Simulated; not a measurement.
# From LDA to G0W0: YCrB4 (Pbam)

Aim: the quasiparticle gap of YCrB4 (Pbam), starting from LDA.

Calculated with an electronic-structure code; LDA, then G0W0 on it, plane waves, PAW.

**Experimental background.**

- Gap 200 meV: band gap from B K-edge XAS/XES; X-ray absorption and emission spectroscopy; 300 K; bulk crystal (arc-melted crystal) (“Electronic topological transition of 2D boron by the ion exchange reaction”, 2022, arxiv:2205.05259).

Most raw output is cut from this account.

## 1. The structure

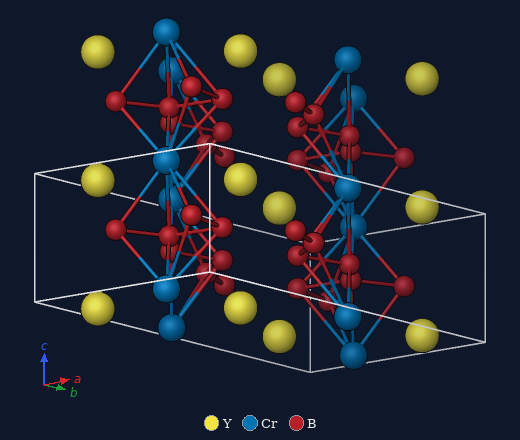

The starting structure, seen from a free direction (yttrium yellow, chromium blue, boron red). 1×1×2 cells are drawn. Some periodic images of atoms are drawn too.

Structure file:

```
Y Cr B
1.0
     5.97200    0.00000    0.00000
     0.00000   11.46000    0.00000
     0.00000    0.00000    3.46100
Y Cr B
4 4 16
Direct
  0.12500 0.15000 0.00000
  0.87500 0.85000 0.00000
  0.62500 0.35000 0.00000
  0.37500 0.65000 0.00000
  0.12500 0.41900 0.00000
  0.87500 0.58100 0.00000
  0.62500 0.08100 0.00000
  0.37500 0.91900 0.00000
  0.28000 0.31500 0.50000
  0.72000 0.68500 0.50000
  0.78000 0.18500 0.50000
  0.22000 0.81500 0.50000
  0.48500 0.18000 0.50000
  0.51500 0.82000 0.50000
  0.98500 0.32000 0.50000
  0.01500 0.68000 0.50000
  0.38500 0.05000 0.50000
  0.61500 0.95000 0.50000
  0.88500 0.45000 0.50000
  0.11500 0.55000 0.50000
  0.34000 0.46500 0.50000
  0.66000 0.53500 0.50000
  0.84000 0.03500 0.50000
  0.16000 0.96500 0.50000
```

The start is a cell from the Crystallography Open Database. The default PAW set here is soft_2. Its files were made with PBE.

## 2. Relaxing the structure

The structure is relaxed first.

This step: DFT, LDA, plane waves, PAW.

The input, input.yaml:

```yaml
crystal:
  lattice:
    - [5.972, 0.0, 0.0]
    - [0.0, 11.46, 0.0]
    - [0.0, 0.0, 3.461]
  atoms:
    - { symbol: "Y", position: [0.125, 0.15, 0.0] }
    - { symbol: "Y", position: [0.875, 0.85, 0.0] }
    - { symbol: "Y", position: [0.625, 0.35, 0.0] }
    - { symbol: "Y", position: [0.375, 0.65, 0.0] }
    - { symbol: Cr, position: [0.125, 0.419, 0.0] }
    - { symbol: Cr, position: [0.875, 0.581, 0.0] }
    - { symbol: Cr, position: [0.625, 0.081, 0.0] }
    - { symbol: Cr, position: [0.375, 0.919, 0.0] }
    - { symbol: B, position: [0.28, 0.315, 0.5] }
    - { symbol: B, position: [0.72, 0.685, 0.5] }
    - { symbol: B, position: [0.78, 0.185, 0.5] }
    - { symbol: B, position: [0.22, 0.815, 0.5] }
    - { symbol: B, position: [0.485, 0.18, 0.5] }
    - { symbol: B, position: [0.515, 0.82, 0.5] }
    - { symbol: B, position: [0.985, 0.32, 0.5] }
    - { symbol: B, position: [0.015, 0.68, 0.5] }
    - { symbol: B, position: [0.385, 0.05, 0.5] }
    - { symbol: B, position: [0.615, 0.95, 0.5] }
    - { symbol: B, position: [0.885, 0.45, 0.5] }
    - { symbol: B, position: [0.115, 0.55, 0.5] }
    - { symbol: B, position: [0.34, 0.465, 0.5] }
    - { symbol: B, position: [0.66, 0.535, 0.5] }
    - { symbol: B, position: [0.84, 0.035, 0.5] }
    - { symbol: B, position: [0.16, 0.965, 0.5] }
kpoints:
  mp_grid: { grid: [4, 2, 6] }
hamiltonian:
  xc: lda
scf:
  occupations: { method: fermi_dirac, width: 0.02 }
relax:
  f_tol: 0.02
  max_steps: 60
```

Command:

```console
dft run input.yaml --threads 2 --pin off --max-ram 92160MiB --backend cuda --events-out ev --progress --plain --runs-dir out --devices 1 --max-vram 13GiB
```

The job ended after 36 s (1 × NVIDIA H100 80GB HBM3 (shared by 6 runs) with 2 threads of AMD EPYC 7R13 (Zen 3), shared host; peak memory 1 GiB; 41 s of CPU time).

Step by step:

```
step  energy less that of the first step (eV)  largest force component (eV/Å)
   1                                   0.0000                          3.1465
   2                                  -1.2349                          1.3768
   3                                  -1.4913                          1.1145
   4                                  -1.7780                          0.1305
   5                                  -1.7845                          0.0350
   6                                  -1.7850                          0.0063
```

Forces are held to the 8 operations that the run works with; a distortion that breaks them can't arise in this run.

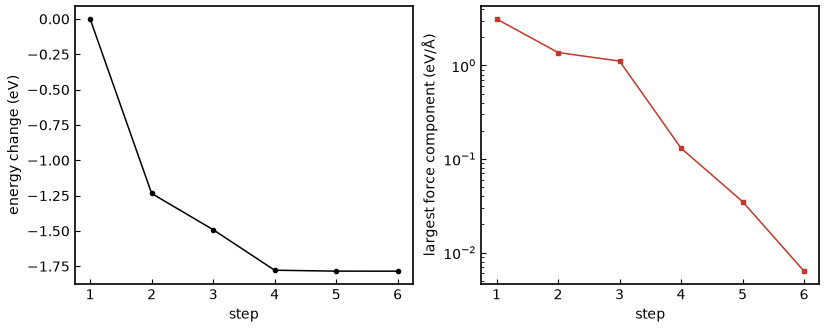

Energy and largest force along the relaxation.

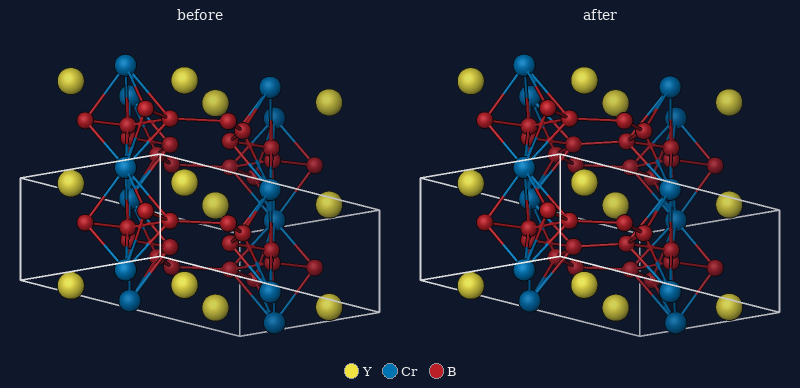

The structure before and after the relaxation, drawn at the same scale.

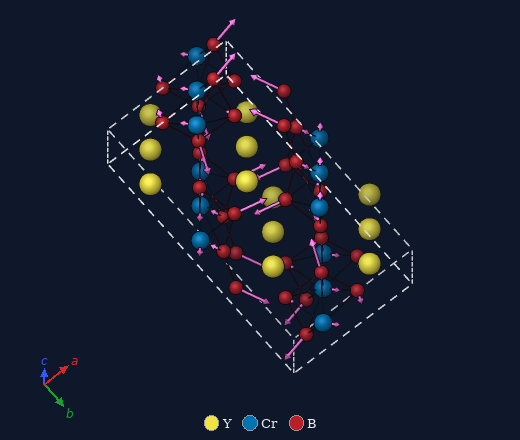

Displacements in the relaxation, exaggerated; the longest in the cell stands for 0.14 Å. 1×1×2 cells are drawn. Some periodic images of atoms are drawn too.

The atoms that moved most (Å):

| atom | dx | dy | dz | length |
| --- | --- | --- | --- | --- |
| B16 | 0.056 | 0.129 | 0.000 | 0.140 |
| B13 | -0.056 | 0.129 | 0.000 | 0.140 |
| B14 | 0.056 | -0.129 | 0.000 | 0.140 |
| B15 | -0.056 | -0.129 | 0.000 | 0.140 |
| B21 | 0.126 | 0.028 | 0.000 | 0.129 |
| B22 | -0.126 | -0.028 | 0.000 | 0.129 |
| B23 | 0.126 | -0.028 | 0.000 | 0.129 |
| B24 | -0.126 | 0.028 | 0.000 | 0.129 |

## 3. Bands along the symmetry lines

Levels along a band path and on the mesh show where this functional puts the band edges.

The input, input.yaml:

```yaml
crystal:
  lattice:
    - [5.972, 0.0, 0.0]
    - [0.0, 11.46, 0.0]
    - [0.0, 0.0, 3.461]
  atoms:
    - { symbol: "Y", position: [0.1241200588, 0.1503666468, 0.0] }
    - { symbol: "Y", position: [0.8758799412, 0.8496333532, 0.0] }
    - { symbol: "Y", position: [0.6241200588, 0.3496333532, 0.0] }
    - { symbol: "Y", position: [0.3758799412, 0.6503666468, 0.0] }
    - { symbol: Cr, position: [0.1201299695, 0.421778839, 0.0] }
    - { symbol: Cr, position: [0.8798700305, 0.578221161, 0.0] }
    - { symbol: Cr, position: [0.6201299695, 0.078221161, 0.0] }
    - { symbol: Cr, position: [0.3798700305, 0.921778839, 0.0] }
    - { symbol: B, position: [0.2788786994, 0.3166664433, 0.5] }
    - { symbol: B, position: [0.7211213006, 0.6833335567, 0.5] }
    - { symbol: B, position: [0.7788786994, 0.1833335567, 0.5] }
    - { symbol: B, position: [0.2211213006, 0.8166664433, 0.5] }
    - { symbol: B, position: [0.4755978637, 0.1912257198, 0.5] }
    - { symbol: B, position: [0.5244021363, 0.8087742802, 0.5] }
    - { symbol: B, position: [0.9755978637, 0.3087742802, 0.5] }
    - { symbol: B, position: [0.0244021363, 0.6912257198, 0.5] }
    - { symbol: B, position: [0.3876900752, 0.0465439877, 0.5] }
    - { symbol: B, position: [0.6123099248, 0.9534560123, 0.5] }
    - { symbol: B, position: [0.8876900752, 0.4534560123, 0.5] }
    - { symbol: B, position: [0.1123099248, 0.5465439877, 0.5] }
    - { symbol: B, position: [0.3611603252, 0.4674623972, 0.5] }
    - { symbol: B, position: [0.6388396748, 0.5325376028, 0.5] }
    - { symbol: B, position: [0.8611603252, 0.0325376028, 0.5] }
    - { symbol: B, position: [0.1388396748, 0.9674623972, 0.5] }
kpoints:
  mp_grid: { grid: [4, 2, 6] }
  band_path:
    path:
      - [[0.0, 0.0, 0.0], [0.5, 0.0, 0.0], [0.5, 0.5, 0.0], [0.0, 0.5, 0.0], [0.0, 0.0, 0.0], [0.0, 0.0, 0.5], [0.5, 0.0, 0.5], [0.5, 0.5, 0.5], [0.0, 0.5, 0.5], [0.0, 0.0, 0.5]]
      - [[0.5, 0.0, 0.0], [0.5, 0.0, 0.5]]
      - [[0.0, 0.5, 0.0], [0.0, 0.5, 0.5]]
      - [[0.5, 0.5, 0.0], [0.5, 0.5, 0.5]]
    npoints: 10
hamiltonian:
  xc: lda
scf:
  occupations: { method: fermi_dirac, width: 0.02 }
  n_extra_bands: 12
output:
  eigenvalues: true
  forces: true
  stress: true
  write_density: true
  write_potential: true
  elf: true
  volumetric_format: npy
```

The job ended after 29 s (1 × NVIDIA H100 80GB HBM3 (shared by 6 runs) with 2 threads; peak memory 1.2 GiB; 39 s of CPU time).

This step gave:

```yaml
pressure: -12.47 GPa
filled_bands: 74
gap: 0.1705 eV
valence_top_at: k = (0.250, 0.000, 0.000)
conduction_bottom_at: k = (0.000, 0.000, 0.333)
least_direct_gap: 0.2356 eV
```

Over mesh and path the gap is 0.170 eV, from k = (0.250, 0.000, 0.000) to k = (0.000, 0.000, 0.333). The least direct gap found is 0.236 eV, at k = (0.250, 0.000, 0.000). The pressure in this cell is -12 GPa; the cell is kept.

The electronic bands at the labelled points (eV, zero at the top of the highest nominally filled band):

```csv
point,band 71,band 72,band 73,band 74,band 75,band 76,band 77,band 78
Γ,-1.06,-0.49,-0.29,-0.27,0.88,0.91,1.20,1.26
X,-0.60,-0.60,-0.11,-0.11,0.31,0.31,0.87,0.87
S,-0.81,-0.81,-0.09,-0.09,0.70,0.70,0.78,0.78
Y,-1.05,-1.05,-0.23,-0.23,1.00,1.00,1.03,1.03
Γ,-1.06,-0.49,-0.29,-0.27,0.88,0.91,1.20,1.26
Z,-0.81,-0.55,-0.48,-0.45,0.22,0.25,0.27,0.37
U,-1.23,-1.23,-0.47,-0.47,0.27,0.27,1.13,1.13
R,-1.41,-1.41,-0.46,-0.46,0.28,0.28,1.17,1.17
T,-0.95,-0.95,-0.45,-0.45,0.25,0.25,0.78,0.78
Z,-0.81,-0.55,-0.48,-0.45,0.22,0.25,0.27,0.37
jump to X,-0.60,-0.60,-0.11,-0.11,0.31,0.31,0.87,0.87
U,-1.23,-1.23,-0.47,-0.47,0.27,0.27,1.13,1.13
jump to Y,-1.05,-1.05,-0.23,-0.23,1.00,1.00,1.03,1.03
T,-0.95,-0.95,-0.45,-0.45,0.25,0.25,0.78,0.78
jump to S,-0.81,-0.81,-0.09,-0.09,0.70,0.70,0.78,0.78
R,-1.41,-1.41,-0.46,-0.46,0.28,0.28,1.17,1.17
```

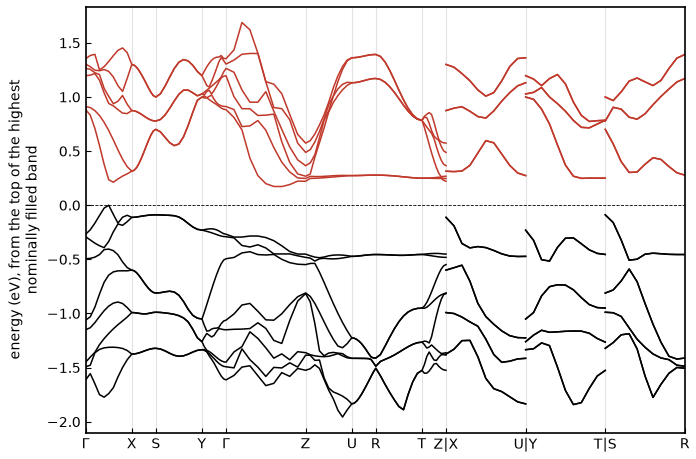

Electronic bands along the path; lines of filled and empty bands in two colours.

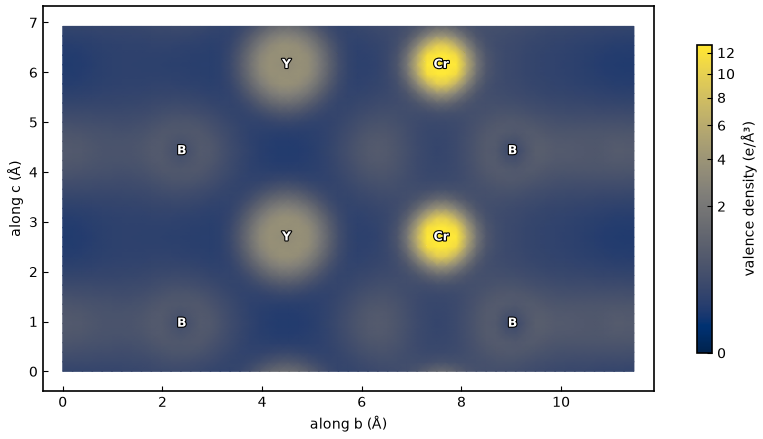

Valence density in the bc plane at fractional x = 0.112, with atoms of Y and Cr and B within 0.2 Å of it. It is the smooth field of the valence electrons, not physical close to the nuclei. The map starts off the cell's origin, so that atoms lie inside it. The colour scale is stretched toward low values.

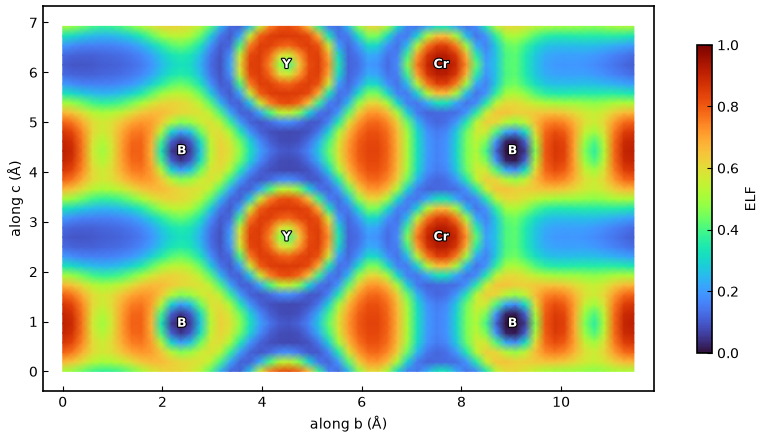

ELF in the bc plane at fractional x = 0.112, with atoms of Y and Cr and B within 0.2 Å of it. It is the smooth field of the valence electrons, not physical close to the nuclei. The map starts off the cell's origin, so that atoms lie inside it.

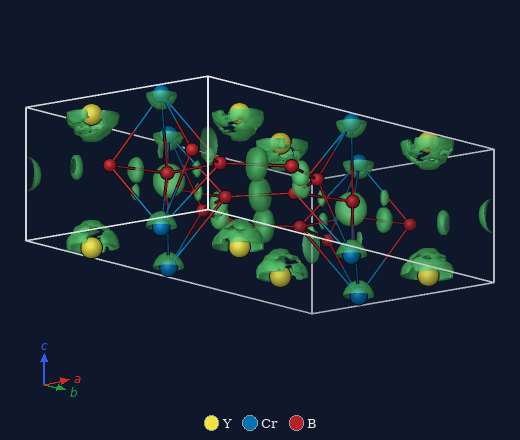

Surface of ELF = 0.85.

## 4. One-shot GW

G0W0 replaces the xc potential by a self-energy built once from the orbitals of the start. Levels are corrected in the window of bands that the input names, at points of the mesh.

This step: G0W0 on LDA, plane waves, PAW.

input.yaml: that of step 3 with these lines changed.

```diff
@@ -31,10 +31,3 @@
 kpoints:
-  mp_grid: { grid: [4, 2, 6] }
-  band_path:
-    path:
-      - [[0.0, 0.0, 0.0], [0.5, 0.0, 0.0], [0.5, 0.5, 0.0], [0.0, 0.5, 0.0], [0.0, 0.0, 0.0], [0.0, 0.0, 0.5], [0.5, 0.0, 0.5], [0.5, 0.5, 0.5], [0.0, 0.5, 0.5], [0.0, 0.0, 0.5]]
-      - [[0.5, 0.0, 0.0], [0.5, 0.0, 0.5]]
-      - [[0.0, 0.5, 0.0], [0.0, 0.5, 0.5]]
-      - [[0.5, 0.5, 0.0], [0.5, 0.5, 0.5]]
-    npoints: 10
+  mp_grid: { grid: [2, 2, 4] }
 hamiltonian:
@@ -42,11 +35,8 @@
 scf:
-  occupations: { method: fermi_dirac, width: 0.02 }
-  n_extra_bands: 12
-output:
-  eigenvalues: true
-  forces: true
-  stress: true
-  write_density: true
-  write_potential: true
-  elf: true
-  volumetric_format: npy
+  occupations: { method: fixed }
+gw:
+  n_empty_bands: 988
+  ecut_chi: 150.0
+  qp_bands: [v4, c4]
+  qp_kpoints: band_edges
+  screening: { model: contour_deformation }
```

Wall time 2.2 min (1 × NVIDIA H100 80GB HBM3 (shared by 6 runs) with 2 threads); peak memory 4.3 GiB.

Numbers from this step:

```
bands summed                                    : 1062
RPA ε∞ on this mesh (eigenvalues)               : 40.39, 41.49, 46.89
plane waves in the screening matrix             : 987
q-points in the mesh                            : 16
G0W0 gap over the corrected points              : 0.3382 eV
k of the valence top                            : -0.5, -0.5, 0
k of the conduction bottom                      : 0, 0, 0.25
starting gap on the mesh                        : 0.2907 eV
Z at the valence top                            : 0.6641
Z at the conduction bottom                      : 0.6772
least direct G0W0 gap over the corrected points : 0.4469 eV
```

Over all 12 irreducible mesh points the G0W0 gap is 0.338 eV, from k = (-0.500, -0.500, 0.000) to k = (0.000, 0.000, 0.250). The LDA gap of this run on the mesh is 0.291 eV. The two states that bound the G0W0 gap lie that far apart at the start, so the correction of the gap is 0.338 − 0.291 = +0.047 eV. The start of this run differs from the step before in mesh (4×2×6 and 2×2×4) and occupations.

Labels follow the order of the start: v1 is the top filled band, c1 the lowest empty one; levels that stay degenerate share a row, the window can cut a multiplet, doubted levels are not marked in this list, bands outside the window were not corrected, and the list may be a part of the corrected levels. Levels before and after the correction, in eV, zero at the valence-band top of each column:

|  | conduction bottom | valence top |
| --- | --- | --- |
| Kohn-Sham | 0.29 | 0.00 |
| G0W0 | 0.34 | 0.00 |

```
                         level  occupation  energy (eV)
Kohn-Sham        (0 0 0.25) v3           2       -0.374
Kohn-Sham        (0 0 0.25) v2           2       -0.302
Kohn-Sham        (0 0 0.25) v1           2       -0.208
Kohn-Sham        (0 0 0.25) c1           0        0.291
Kohn-Sham        (0 0 0.25) c2           0        0.780
Kohn-Sham        (0 0 0.25) c3           0        0.916
Kohn-Sham     (-0.5 -0.5 0) v3           2       -0.720
Kohn-Sham  (-0.5 -0.5 0) v2-v1           2        0.000
Kohn-Sham  (-0.5 -0.5 0) c1-c2           0        0.792
Kohn-Sham     (-0.5 -0.5 0) c3           0        0.867
     G0W0        (0 0 0.25) v3           2       -0.253
     G0W0        (0 0 0.25) v2           2       -0.379
     G0W0        (0 0 0.25) v1           2       -0.223
     G0W0        (0 0 0.25) c1           0        0.338
     G0W0        (0 0 0.25) c2           0        0.885
     G0W0        (0 0 0.25) c3           0        1.140
     G0W0     (-0.5 -0.5 0) v3           2       -0.850
     G0W0  (-0.5 -0.5 0) v2-v1           2        0.000
     G0W0  (-0.5 -0.5 0) c1-c2           0        0.748
     G0W0     (-0.5 -0.5 0) c3           0        0.972
```

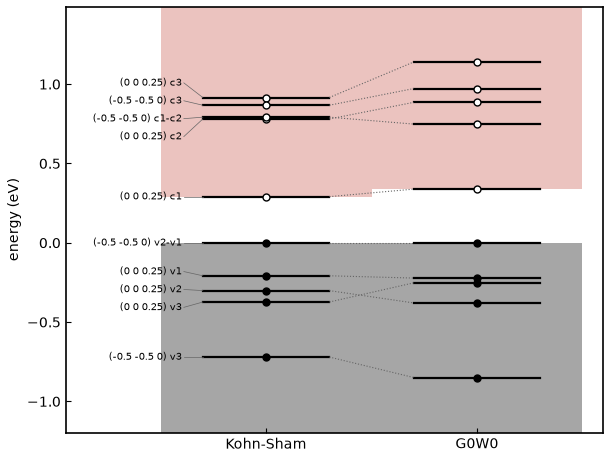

Levels before and after the correction. Shaded: valence and conduction bands. Filled marks are occupied levels, open marks empty ones.

The parts of the quasiparticle energy for the two states that bound the G0W0 gap, in eV on the run's own scale (QP = start + Σx + Σc − Vxc, with Σc at the quasiparticle energy):

```csv
edge,k,band,start,Σx,Σc,Vxc,Z,QP
valence top,"(-0.500, -0.500, 0.000)",73,13.375,−21.796,0.267,−22.142,0.664,13.987
conduction bottom,"(0.000, 0.000, 0.250)",75,13.665,−16.985,−3.725,−21.369,0.677,14.326
```

## 5. Spin-orbit coupling

This run has two-component orbitals with spin-orbit coupling.

This step: DFT, LDA with spin-orbit coupling, plane waves, PAW.

input.yaml: that of step 4 with these lines changed.

```diff
@@ -31,3 +31,16 @@
 kpoints:
-  mp_grid: { grid: [2, 2, 4] }
+  mp_grid: { grid: [4, 2, 6] }
+  band_path:
+    path:
+      - [0.0, 0.0, 0.0]
+      - [0.5, 0.0, 0.0]
+      - [0.5, 0.5, 0.0]
+      - [0.0, 0.5, 0.0]
+      - [0.0, 0.0, 0.5]
+      - [0.5, 0.0, 0.5]
+      - [0.5, 0.5, 0.5]
+      - [0.0, 0.5, 0.5]
+      - [0.25, 0.0, 0.0]
+      - [0.0, 0.0, 0.3333333333]
+    npoints: 1
 hamiltonian:
@@ -35,8 +48,10 @@
 scf:
-  occupations: { method: fixed }
-gw:
-  n_empty_bands: 988
-  ecut_chi: 150.0
-  qp_bands: [v4, c4]
-  qp_kpoints: band_edges
-  screening: { model: contour_deformation }
+  occupations: { method: fermi_dirac, width: 0.02 }
+  n_extra_bands: 24
+magnetization:
+  noncollinear: true
+  spin_orbit: true
+output:
+  eigenvalues: true
+  forces: true
+  stress: true
```

Elapsed: 28 s, on 1 × NVIDIA H100 80GB HBM3 (shared by 6 runs) with 2 threads; peak memory 1.4 GiB.

This step gave:

* pressure: -12.47 GPa
* gap: 0.1700 eV
* valence top at: k = (0.250, 0.000, 0.000)
* conduction bottom at: k = (0.000, 0.000, 0.333)
* least direct gap: 0.2355 eV

Over mesh and listed points the gap is 0.170 eV, from k = (0.250, 0.000, 0.000) to k = (0.000, 0.000, 0.333). The least direct gap found is 0.235 eV, at k = (0.250, 0.000, 0.000). The pressure in this cell is -12 GPa; the cell is kept. LDA+SOC against LDA: 0.170 − 0.170 = +0.000 eV, with the same mesh, set of files (read in its fully relativistic form for the spin-orbit run) and cutoff, and both edges at the same k points. The spin-orbit run sees mesh and listed points alone, so its gap is an upper bound: the coupling can move an edge off these points, and the change over the zone, its sign included where it is small, is not known.

[end of part 1 of 2]

[Paths, hosts, dates, memory and timing lines, banners, echoed tables and standing remarks are left out of the program output.]

[Logs are printed without paths, hosts, clocks, repeated set-up lines and the standing remarks that a program may print on its own settings, such as how far it seeks lower states.]

[Runs of the session that timed out or met a known fault of the program may be left out.]

[Cells called generated may have been cut or substituted from an entry of the Crystallography Open Database or the Materials Project.]

[Hosts, paths, dates, database ids (printed as entryN), source tags and the programs' standing remarks are cut or masked in the printed files.]

[Where an RPA ε∞ is given, it is that of the G0W0 mesh and is not shown converged in it. Names of k-points follow the symmetry that the program found, which can be lower than the space group named. Band edges on a path are those of the sampled points; other points can move an edge, and change direct to indirect where valleys lie close.]

[Hybrid gaps are those of their k-mesh and are not shown converged in it.]
